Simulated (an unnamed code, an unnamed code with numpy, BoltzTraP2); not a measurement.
## MgCdTe2: |S| of electrons against n = N_ionised, fitted and tested on a withheld row

System: MgCdTe2, 1 Mg, 1 Cd and 2 Te in the cell, space group P-4m2. Cell as run: a = 4.580, b = 4.580, c = 6.436 Å, angles 90.0, 90.0, 90.0°, 4 atoms. From the study “MgCdTe2: polar coupling, polarons and model mobilities”.

Method: DFT PBEsol, scalar-relativistic, plane waves, PAW (unnamed code). Settings shared by all rows: cutoff 420 eV. The relaxation-time mobilities include in-scattering, computed again from the inputs after a first pass without it. The continuum model cannot tell whether a carrier traps itself on a few atoms, as holes do in many halides and oxides. Two models stand side by side: the polaron model dresses the carrier and counts polar modes alone, while the relaxation-time model keeps the bare mass and adds acoustic and impurity scattering, so their mobilities need not agree. Hellwarth's formula also reads low where kT is well under the phonon energy, by about 3kT/2ħω. These are closed-form models on parabolic, isotropic bands, good for trends.

Parabolic valleys; elastic rates added, polar scattering with in-scattering (Rode's ladder).

Computed values, one withheld:

| n = N_ionised (cm⁻³) | \|S\| of electrons (μV/K) |
| --- | --- |
| 1.000e15 | 797 |
| 1.000e16 | ? |
| 1.000e17 | 421 |
| 1.000e18 | 247 |
| 1.000e19 | 95 |
| 1.000e20 | 25 |

Q: What |S| of electrons should the row at n = N_ionised = 1.000e16 cm⁻³ hold? Fit a suitable law to the other rows.

**Law.** For a non-degenerate semiconductor the Seebeck coefficient moves by (k/e) ln 10 = 198 μV/K for each decade of carriers, a straight line in log10 n. Only rows with |S| over 200 μV/K (a picked bound, near the onset of degeneracy) and past any maximum of |S| are used. In symbols, S = c0 + c1 log10 n, with |S| of electrons in μV/K.

**Fit.** Least squares on 3 rows: the means are 16.6667 for log10 n and 488.333 for the value; the sums about the means are Sxx = 4.66667 and Sxy = -858.667. So c1 = Sxy/Sxx = -184 and c0 = 488.333 − c1 × 16.6667 = 3555.

| n = N_ionised (cm⁻³) | log10 n | computed | fit | computed − fit |
| --- | --- | --- | --- | --- |
| 1.000e15 | 15 | 797 | 795.0 | 2.0 |
| 1.000e17 | 17 | 421 | 427.0 | -6.0 |
| 1.000e18 | 18 | 247 | 243.0 | 4.0 |

The slope is -184 μV/K a decade, 93 % of the non-degenerate 198.

**Prediction.** At n = N_ionised = 1.000e16 cm⁻³, log10 n = 16, so the law predicts 611.0 μV/K. The computed value is 604 μV/K, 7.0 below the prediction (1.1 % of it). The row lies between fitted rows, so this is an interpolation.

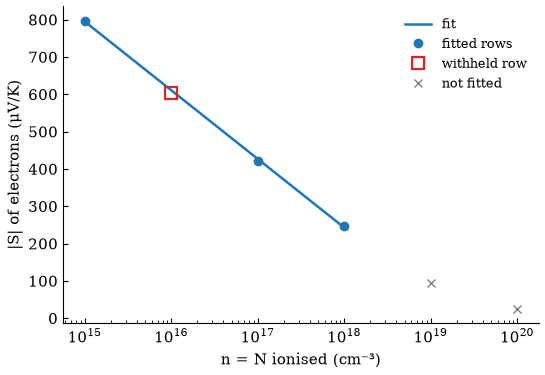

The rows, the fitted law and the withheld row.

Measured cost of this study's runs, whether or not they are used above (PBEsol, MgCdTe2, 4 atoms), all on 2 threads of AMD EPYC 9R45 (Zen 5), shared host:

| program | run | k-mesh | cutoff | dense mesh | runs | wall time |
| --- | --- | --- | --- | --- | --- | --- |
| unnamed code | SCF | 4×4×4 | 420 eV | – | 1 | 1.1 s |
| unnamed code | cell relaxation | 6×6×4 | 420 eV | – | 2 | 6.9 to 9.1 s each |
| unnamed code | SCF | 6×6×4 | 420 eV | – | 1 | 1.7 s |
| unnamed code | SCF, dense-mesh levels and bands, from a saved state | 6×6×4 | 420 eV | 12×12×10 | 1 | 12 s |
| unnamed code | SCF and states at listed k-points, from a saved state | 6×6×4 | 420 eV | – | 1 | 13 s |
| BoltzTraP2 | BoltzTraP2 interpolation and integration | – | – | 12×12×10 | 1 | 2.4 s |
| unnamed code | relaxation of atoms and states at listed k-points | 6×6×4 | 420 eV | – | 6 | 5.6 to 11 s each |
| unnamed code | relaxation of atoms | 6×6×4 | 420 eV | – | 1 | 8 s |
| unnamed code | DFPT phonons | 6×6×4 | 420 eV | – | 1 | 61 s |

[Hosts, paths, dates, database ids (printed as entryN), source tags and the programs' standing remarks are cut or masked in the printed files.]
